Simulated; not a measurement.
# Charge state 0 of V_Al-H4 in AlAs (F-43m), part 2 of 2

Wanted: the geometry of V_Al-H4 at charge 0 in AlAs (F-43m), and the states that it brings. We take a cell of 64 host atoms with 1 Al taken out and 4 H put in.

Plane-wave PAW DFT, LDA; relaxation and single points of a defect supercell.

So far. Step 2 (Relaxation, LDA): Neighbours of the added atoms: H64: As8 1.51, H67 1.95, H65 1.95 Å; H65: As31 1.51, H67 1.91, H66 1.91 Å; H66: As46 1.51, H67 1.91, H65 1.91 Å; H67: As53 1.51, H65 1.91, H66 1.91 Å.

## Step 3: Single point on the relaxed structure

Level of this step: plane-wave PAW DFT, LDA; single point of a neutral defect supercell on the structure relaxed with LDA.

Defect states can disperse in a cell of this size, so the energy is taken again at a 2×2×2 shifted mesh, on the relaxed structure. This run also reports how far each state near the gap is spread, and the spin density at the nuclei.

The sampling is now a 2×2×2 shifted mesh.

q0_M1.point/input.yaml reads:

```yaml
crystal:
  checkpoint: "../q0_M1.relax_smeared.run"
  host: checkpoint
basis:
  ecutwfc: 420
  xc_grid: 2
hamiltonian:
  xc: lda
kpoints:
  mp_grid: { grid: [2, 2, 2], shift: [0.5, 0.5, 0.5] }
magnetization:
  spin_polarized: true
  initial_magnetization: 1
  spin_locking: { lock_magnetization: hard }
scf:
  occupations: { method: fermi_dirac, width: 0.01 }
  max_iter: 80
output:
  forces: true
  eigenvalues: true
  charged_corrections:
    epsilon: 9.51
    static_epsilon: 11.54
    defect_position: [0.5, 0.5, 0.5]
  eigenstates: { localisation: true }
  populations: true
  efg: {}
  band_densities: [{ bands: [v1, v1] }, { bands: [c1, c1] }]
  write_density: true
  write_potential: true
  volumetric_format: npy
  elf: true
checkpoint:
  write: "../q0_M1.point.run"
  compress: false
  write_wavefunctions: false
  write_every: 100000
```

Started as:

```sh
dft run input.yaml --threads 4 --pin off --max-ram 14131MiB --backend cpu --events-out ev --progress --plain --runs-dir out
```

Numbers of over 12 decimals in the logs are rounded to 6 here.

What it wrote:

```text
[...]
crystal.checkpoint: the structure is that of <dir>, a `relax` run, at its step 9: its result, under lda at a charge of 0 e; 67 atoms read, 0 with a starting moment; no density is read with it (checkpoint.read); crystal.structure_sha256 for this input is
[...]
Crystal: 67 atoms, lattice volume = 1426.890 Å³
Basis set: ecut = 420 eV, 27825 PW (Γ), exchange–correlation on 160×160×160 points (8 copies of the dense FFT grid, shifted against one another)
Bands: 356, of which v1, the nominal top of the filled ones, is band 289 counted from 1 (288 counted from 0)
Symmetry: 1 space group operations
[...]
k-points: 4 of 8 (time reversal used)
[...]
Starting moments: Σ|m| = 1 μB on 67 of 67 sites
[...]
SCF iter   1: F=—  HF=-168757.285786 eV  |F-HF|=—  |Δ(HF+E_count)|=         —  Δρ=2.08e-2 (↑2.05e-2 ↓2.08e-2)  dr2=3.23e1  dr2_m=1.02e-2  M=1.000 μB ∫|m|=1.002 μB  β_m=0.30  ethr=3.10e-3  ⟨swp⟩=6.0  Hψ=10962  notcnv=0  defer=32
[...]
SCF iter  10: F=-168746.026001 eV  HF=-168746.026001 eV  |F-HF|=3.87e-9  |Δ(HF+E_count)|=   6.69e-9  Δρ=4.59e-7 (↑4.59e-7 ↓4.56e-7)  dr2=2.34e-8  dr2_m=3.51e-12  M=1.000 μB ∫|m|=1.017 μB  ethr=1.73e-11  ⟨swp⟩=7.0  Hψ=13806  notcnv=0
SCF 1 converged in 10 iterations: F = -168746.026001 eV  dr2 = 2.34e-8
[...]
SCF converged after 10 iterations
Stability checked in part: among states of this total moment the steps that led to this state did not find it unstable. No probe was made; neither looks for a lower state of another moment (fixed_total_moment; see scf.lower_state_search)
Magnetization: 1.0000 μB (289.0000 up, 288.0000 down)
Absolute magnetization: 1.0154 μB (∫|ρ↑−ρ↓|, with the PAW one-centre terms)
[...]
Per-site moments (μB) at R_I (Å): [(0.00501834, 1.003274), (0.00409937, 1.000715), (0.00409665, 1.000682), [... 64 left out ...]
Free energy (F): -168746.026001 eV
[...]
Internal energy: -168746.020637 eV  (E = F + TS)
E sigma→0 (E₀):  -168746.023319 eV
Entropy (-TS):   -0.005364 eV (-0.080 meV/atom)
Fermi energy:    7.974369 (↑ 7.986218, ↓ 6.998896) eV
[...]
--- Forces (eV/Å), atoms counted from 1 ---
  atom   1  Al    -0.04968403    -0.04973702     0.04889806
  atom   2  Al    -0.05196390     0.04789988    -0.04952168
  [... 5 atoms left out ...]
  atom   8  As    -0.03639868    -0.03663732     0.03523153
  [... 22 atoms left out ...]
  atom  31  As    -0.04452042     0.05602388    -0.05754049
  [... 12 atoms left out ...]
  atom  44  Al     0.01611499    -0.02339788    -0.05364194
  [... 1 atom left out ...]
  atom  46  As     0.05828905     0.05620236     0.04367546
  [... 6 atoms left out ...]
  atom  53  As     0.05765170    -0.04517233    -0.05845755
  [... 4 atoms left out ...]
  atom  58  Al     0.01634410     0.01590288     0.06602921
  [... 5 atoms left out ...]
  atom  64  H      0.13766293     0.13788554    -0.13705163
  atom  65  H      0.12303539    -0.14971360     0.15033426
  atom  66  H     -0.15054761    -0.14983900    -0.12322233
  atom  67  H     -0.14958152     0.12381246     0.14972410
  max |Σ_I F_I| component: 7.79e-7 eV/Å
--- PAW observables at the nuclei: V_zz in 10²¹ V/m², potentials from the cell's mean, atoms counted from 1 ---
  [... 14 lines on atoms farther from the defect left out ...]
  atom   8  As V_zz =   +12.729869   η = 0.0003   by run symmetry: allowed
            electrostatic potential = -4513.089026 V   contact ρ = 234342.421429 e/Å³   contact ρ_s (e/Å³): all electrons +0.560510, valence +0.532425
  [... 44 lines on atoms farther from the defect left out ...]
  atom  31  As V_zz =   +12.735421   η = 0.0022   by run symmetry: allowed
[...]
atom  44  Al V_zz =    +0.506753   η = 0.5068   by run symmetry: allowed
[...]
atom  46  As V_zz =   +12.734129   η = 0.0018   by run symmetry: allowed
[...]
atom  53  As V_zz =   +12.731293   η = 0.0021   by run symmetry: allowed
[...]
atom  58  Al V_zz =    +0.491164   η = 0.4803   by run symmetry: allowed
[...]
atom  64  H  V_zz =    +1.445671   η = 0.0000   by run symmetry: allowed
[...]
atom  65  H  V_zz =    +1.451229   η = 0.0043   by run symmetry: allowed
[...]
atom  66  H  V_zz =    +1.451368   η = 0.0043   by run symmetry: allowed
[...]
atom  67  H  V_zz =    +1.451260   η = 0.0043   by run symmetry: allowed
[...]
--- Band table (eV; the first three rows and the last of 8) ---
[...]
[... further k-points left out ...]
--- Löwdin populations: 67 sites ---
  site symbol       q [e]    m [muB]
     0     Al      2.6047     0.0232
     1     Al      2.6024     0.0205
  [... 5 atoms left out ...]
     7     As     15.1867     0.0160
  [... 22 atoms left out ...]
    30     As     15.1755     0.0091
  [... 12 atoms left out ...]
    43     Al      2.6047     0.0181
  [... 1 atom left out ...]
    45     As     15.1755     0.0091
  [... 6 atoms left out ...]
    52     As     15.1754     0.0091
  [... 4 atoms left out ...]
    57     Al      2.6071     0.0217
  [... 5 atoms left out ...]
    63      H      0.9819     0.0048
    64      H      0.9790     0.0051
    65      H      0.9790     0.0051
    66      H      0.9790     0.0051
  spilling = 0.003037 (of n_electrons = 577.000000)
--- Band densities, each state counted as filled ---
  window                                       electrons  max residual (eV)  cut levels
  bands: [v1, v1]                    1.000000 + 1.000000             3.7e-4           0
  bands: [c1, c1]                    1.000000 + 1.000000             3.7e-4           2
```

Run time: 6.3 min. Hardware: 4 threads of Arm Neoverse V2, shared host; peak memory 8.9 GiB; 24 min of CPU time.

Under LDA at a 2×2×2 shifted mesh the largest force component on this structure is 0.15 eV/Å, so it isn't at rest in these settings.

From eigenstates.tsv, first k-point; energies on the run's zero. The participation number counts the atoms that a state is spread over, of 67; bands count from 0.

```csv
spin,band,energy (eV),occupation,participation,largest share on,share
down,282,5.433,1.00,51.0,As56,0.04
down,283,5.676,1.00,43.9,As13,0.05
down,284,5.677,1.00,43.9,As22,0.05
down,285,5.707,1.00,45.0,As48,0.04
down,286,6.004,1.00,50.8,As5,0.03
down,287,6.004,1.00,50.8,As6,0.03
down,288,7.974,0.00,62.3,Al17,0.02
down,289,8.068,0.00,59.5,Al2,0.03
down,290,8.068,0.00,59.5,Al4,0.03
down,291,8.372,0.00,60.2,As8,0.04
down,292,8.582,0.00,56.5,As31,0.03
up,283,5.669,1.00,43.9,As13,0.05
up,284,5.669,1.00,43.9,As22,0.05
up,285,5.700,1.00,45.0,As48,0.04
up,286,5.996,1.00,50.8,As5,0.03
up,287,5.996,1.00,50.8,As6,0.03
up,288,7.927,1.00,62.0,Al17,0.02
up,289,8.052,0.00,59.5,Al2,0.03
up,290,8.052,0.00,59.5,Al4,0.03
up,291,8.352,0.00,59.3,As8,0.04
up,292,8.561,0.00,56.8,As31,0.03
up,293,8.663,0.00,56.5,Al49,0.03
```

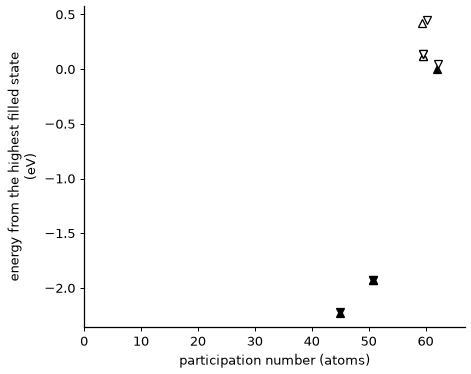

States next to the filling edge at the first k-point: energy against spread. Filled marks are occupied, open marks empty; triangles up and down are the spins.

Löwdin populations of the atoms near the centre, and their excess over far atoms of the same element, which can also hold differences between inequivalent host sites (the log counts sites from 0):

```csv
atom,distance from the centre (Å),electrons,excess
H66,1.17,0.979,-
H67,1.17,0.979,-
H65,1.18,0.979,-
H64,1.21,0.982,-
As46,2.68,15.175,-0.178
As53,2.68,15.175,-0.178
As31,2.69,15.175,-0.178
As8,2.72,15.187,-0.167
```

The atoms' spheres hold 0.19 of the 1 μB, none over 0.01 μB.

Isotropic hyperfine couplings from the contact spin densities (Fermi contact term with core polarisation, no dipolar part), the largest:

```csv
atom,isotope,distance from the centre (Å),contact spin density (e/Å³),A (MHz)
As63,75As,7.31,0.674,76.7
As24,75As,4.69,0.650,73.9
As16,75As,4.68,0.650,73.9
As40,75As,4.67,0.650,73.9
As56,75As,6.15,0.637,72.5
As32,75As,6.16,0.637,72.5
As48,75As,6.15,0.637,72.5
As8,75As,2.72,0.561,63.8
Al9,27Al,7.95,0.134,23.1
Al33,27Al,7.95,0.134,23.1
```

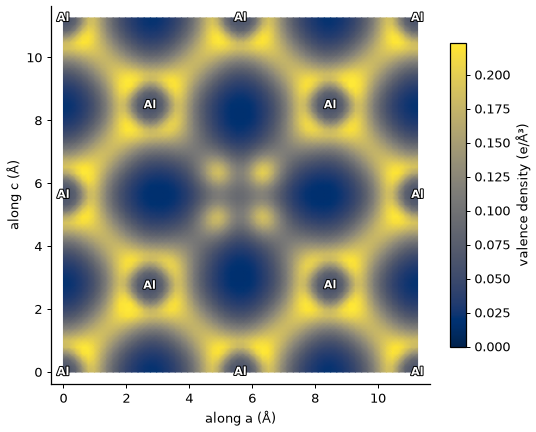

Valence density in the ac plane at fractional y = 0.500, through the centre, with atoms of Al within 0.45 Å of it. It is the smooth field of the valence electrons, not physical close to the nuclei.

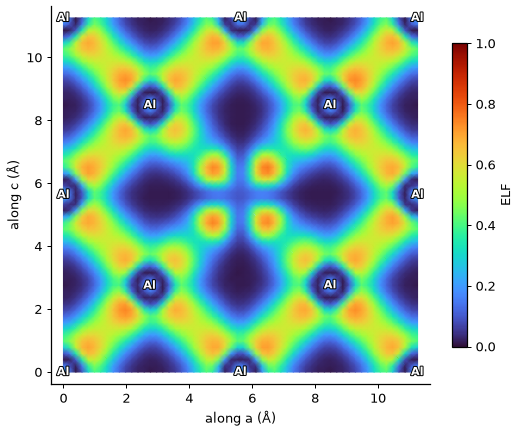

ELF in the ac plane at fractional y = 0.500, through the centre, with atoms of Al within 0.45 Å of it. It is the smooth field of the valence electrons, not physical close to the nuclei.

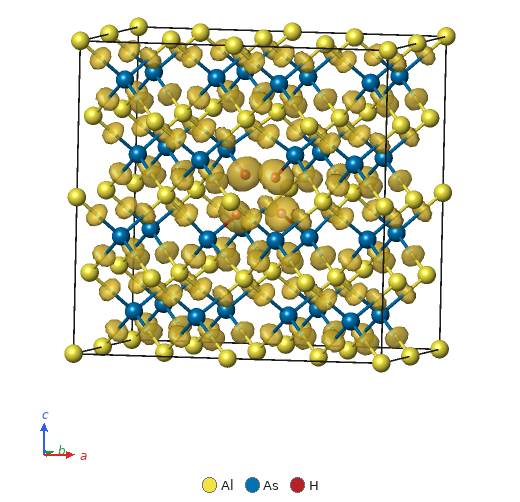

Surface of ELF = 0.85. Bonds to atoms that aren't drawn are left out.

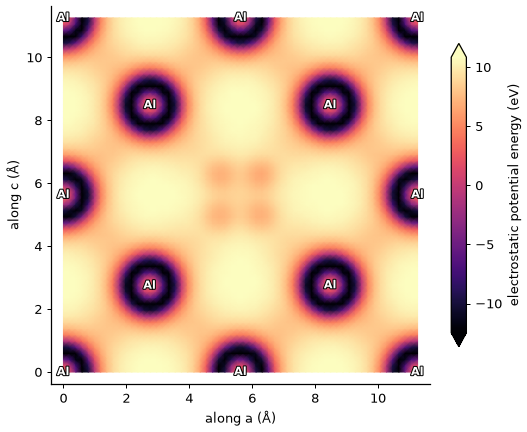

Electrostatic potential energy in the ac plane at fractional y = 0.500, through the centre, with atoms of Al within 0.45 Å of it. With pseudopotentials it is smooth inside the atoms' cores, unlike the true potential.

## Step 4: A variation

The first relaxation is repeated from another random start, with a change in its input.

q0_M1.try0/input.yaml reads:

```yaml
crystal:
  lattice:
    - [11.25805814, 0.0, 0.0]
    - [0.0, 0.0, -11.25805814]
    - [0.0, 11.25805814, 0.0]
  atoms:
    - { symbol: Al, position: [0.0, 0.0, 0.0] }
    - { symbol: Al, position: [0.0, 0.25, 0.25] }
[... 5 atom lines left out ...]
    - { symbol: As, position: [0.375, 0.375, 0.375] }
[... 19 atom lines left out ...]
    - { symbol: Al, position: [0.25, 0.75, 0.5] }
[... 2 atom lines left out ...]
    - { symbol: As, position: [0.375, 0.625, 0.625] }
[... 10 atom lines left out ...]
    - { symbol: Al, position: [0.5, 0.25, 0.75] }
[... 1 atom line left out ...]
    - { symbol: Al, position: [0.75, 0.25, 0.5] }
[... 1 atom line left out ...]
    - { symbol: As, position: [0.625, 0.375, 0.625] }
[... 4 atom lines left out ...]
    - { symbol: Al, position: [0.75, 0.5, 0.25] }
[... 1 atom line left out ...]
    - { symbol: As, position: [0.625, 0.625, 0.375] }
[... 10 atom lines left out ...]
    - { symbol: H, position: [0.45284, 0.45284, 0.45284] }
    - { symbol: H, position: [0.45284, 0.54716, 0.54716] }
    - { symbol: H, position: [0.54716, 0.45284, 0.54716] }
    - { symbol: H, position: [0.54716, 0.54716, 0.45284] }
  host:
    repeats: [2, 2, 2]
    atoms:
      - { symbol: Al, position: [0.0, 0.0, 0.0] }
      - { symbol: Al, position: [0.0, 0.5, 0.5] }
      # ... 6 more atoms of the perfect host
basis:
  ecutwfc: 420
  xc_grid: 2
hamiltonian:
  xc: lda
kpoints:
  mp_grid: { grid: [1, 1, 1] }
magnetization:
  spin_polarized: true
  initial_magnetization: 1
  spin_locking: { lock_magnetization: hard }
scf:
  occupations: { method: fermi_dirac, width: 0.2 }
  max_iter: 80
output:
  forces: true
  charged_corrections:
    epsilon: 9.51
    static_epsilon: 11.54
    defect_position: [0.5, 0.5, 0.5]
relax:
  f_tol: 0.01
  max_steps: 40
  random_displacement: { amplitude: 0.05, seed: 596 }
```

What it wrote:

```text
[...]
band count auto-derived: 372 (N_el = 577.0; filled up to band 289; 356 by the electrons, moments and atoms)
[...]
Crystal: 67 atoms, lattice volume = 1426.890 Å³
Basis set: ecut = 420 eV, 27825 PW (Γ), exchange–correlation on 160×160×160 points (8 copies of the dense FFT grid, shifted against one another)
Bands: 372, of which v1, the nominal top of the filled ones, is band 289 counted from 1 (288 counted from 0)
Symmetry: 1 space group operations
k-points: 1
[...]
Starting moments: Σ|m| = 1 μB on 67 of 67 sites
[...]
SCF iter   1: F=—  HF=-168753.634724 eV  |F-HF|=—  |Δ(HF+E_count)|=         —  Δρ=2.13e-2 (↑2.12e-2 ↓2.13e-2)  dr2=3.52e1  dr2_m=1.46e-2  M=1.000 μB ∫|m|=1.009 μB  β_m=0.30  ethr=3.10e-3  ⟨swp⟩=7.0  Hψ=3096  notcnv=0
[...]
SCF iter  11: F=-168741.372647 eV  HF=-168741.372648 eV  |F-HF|=6.90e-7  |Δ(HF+E_count)|=   3.27e-7  Δρ=1.47e-6 (↑1.46e-6 ↓1.47e-6)  dr2=8.01e-7  dr2_m=2.33e-11  M=1.000 μB ∫|m|=1.008 μB  ethr=4.33e-10  ⟨swp⟩=3.0  Hψ=1906  notcnv=0
SCF 1 converged in 11 iterations: F = -168741.372647 eV  dr2 = 8.01e-7
[...]
relax step   1: F+E_penalty+E_count = -168741.37264692 eV  Δ(F+E_penalty+E_count) = +0.000e0 eV  max|allowed force component| = 1.243e0 eV/Å  Δτ_max = 0.0000 Å  (11 SCF iters, dr2 threshold 2.50e-6 eV, accepted)
[...]
[... 19 atoms left out ...]
  atom  28  Al    -0.00292473     0.00014151    -0.00529222
  [... 2 atoms left out ...]
  atom  31  As    -0.00012715    -0.00085358    -0.00010418
  [... 10 atoms left out ...]
  atom  42  Al     0.00206546     0.00385430     0.00430261
  [... 3 atoms left out ...]
  atom  46  As     0.00068977    -0.00103005    -0.00154645
  [... 6 atoms left out ...]
  atom  53  As    -0.00063910    -0.00153790    -0.00096536
  [... 10 atoms left out ...]
  atom  64  H      0.00173219     0.00258901    -0.00377290
  atom  65  H      0.00391889    -0.00341774     0.00620171
  atom  66  H     -0.00453722    -0.00434088    -0.00256077
  atom  67  H     -0.00232639     0.00210765     0.00322507
  max |Σ_I F_I| component: 2.80e-6 eV/Å
--- Band table (eV) ---
[...]
--- Relaxed structure (5 steps of the walk, 5 accepted, 0 SCFs on fresh bases) ---
  F+E_penalty+E_count = -168742.89396825 eV   max|allowed force component| = 6.202e-3 eV/Å
  atoms:
    - { symbol: Al, position: [1.7583694432445478e-5, 2.036966678589849e-5, -0.000307] }
    - { symbol: Al, position: [-0.000125, 0.249571, 0.249268] }
    [... 5 atoms left out ...]
    - { symbol: As, position: [0.362280, 0.362190, 0.361980] }
    [... 19 atoms left out ...]
    - { symbol: Al, position: [0.245426, 0.754464, 0.496997] }
    [... 2 atoms left out ...]
    - { symbol: As, position: [0.362146, 0.637911, 0.637565] }
    [... 10 atoms left out ...]
    - { symbol: Al, position: [0.497154, 0.245555, 0.754185] }
    [... 3 atoms left out ...]
    - { symbol: As, position: [0.637829, 0.362160, 0.637643] }
    [... 6 atoms left out ...]
    - { symbol: As, position: [0.637888, 0.637768, 0.361787] }
    [... 10 atoms left out ...]
    - { symbol: H, position: [0.440190, 0.439745, 0.439856] }
    - { symbol: H, position: [0.440061, 0.560519, 0.559539] }
    - { symbol: H, position: [0.560156, 0.440166, 0.559978] }
    - { symbol: H, position: [0.560120, 0.560058, 0.439671] }
[key lines of the parts left out:]
SCF converged after 2 iterations
Magnetization: 1.0000 μB (289.0000 up, 288.0000 down)
Free energy (F): -168742.893968 eV
Fermi energy:    7.404053 (↑ 7.404053, ↓ 6.903817) eV
```

Run time: 86 s. Hardware: 4 threads; peak memory 2.7 GiB.

The run converged with other settings, drawn as a test and not checked for convergence; the results below rest on the first set.

What was changed: wide smearing.

Its energy stands 0.424 eV below that of the sound run, in free energy, which holds the smearing's entropy term.

From the caveats of place-levels on the LDA run of this state at a 2×2×2 shifted mesh, each cut to its opening words:

- charge 0 (1 μB): a band-filling correction moves a carrier to the host's band edge, which changes its energy by -0.261 eV
- charge 0 (1 μB): its moments are held at its close (magnetization.spin_locking), by a field of 0.006 eV a Bohr magneton, and its energy and levels are of the state that this [...]

## Step 5: What came out

| Quantity | Value |
| --- | --- |
| charge | 0 |
| total moment | 1.00 μB, locked in the input |
| energy gained in the first finished relaxation of this state as set up | 1.39 eV, from the start as set up |
| largest displacement from the places given at the start | 0.28 Å |
| atoms nearest to the centre | H 1.17, H 1.17, H 1.18, H 1.21, As 2.68, As 2.68, As 2.69, As 2.72 Å |
| states at the filling edge | filled in part |

In words: At charge 0 the cell relaxes by 1.39 eV from its start (a figure that depends in part on that start) in its first finished relaxation; after the last one (LDA) atoms stand up to 0.28 Å from the places given at the start. place-levels (LDA) holds charge 0 at 1 μB, and puts (+1/0) at 1.37 eV (with band filling) above the valence top, with a gap of 1.32 eV. The energy fell by 1.391 eV from the randomly displaced start; against the sites as typed, H64 ends farthest off, by 0.28 Å, once the mean shift is taken out. Under LDA at a 2×2×2 shifted mesh, some levels at the filling edge are filled in part, under a smearing of 0.01 eV. Under LDA at a 2×2×2 shifted mesh, the place-levels run that reads this state adds a band-filling term of -0.26 eV, which it does where it finds carriers beyond a band edge of the host. Under LDA the spin or a carrier reads as spread out; as far as it is, those hyperfine couplings shrink as the cell grows and aren't those of a centre alone. Keep in mind: LDA makes the gap too small and tends to spread out bound carriers; force components of up to 0.15 eV/Å remain in a run at the final settings.

[Logs are printed without paths, hosts, clocks, repeated set-up lines and the standing remarks that a program may print on its own settings, such as how far it seeks lower states.]

[Hosts, paths, dates, database ids (printed as entryN), source tags and the programs' standing remarks are cut or masked in the printed files.]

[A defect's name tells the site on which it was built; relaxed atoms can leave that site.]

[For some hosts the program warned that the k-mesh of the response run may be too coarse for force constants and the static dielectric constant; such warnings are not shown here.]
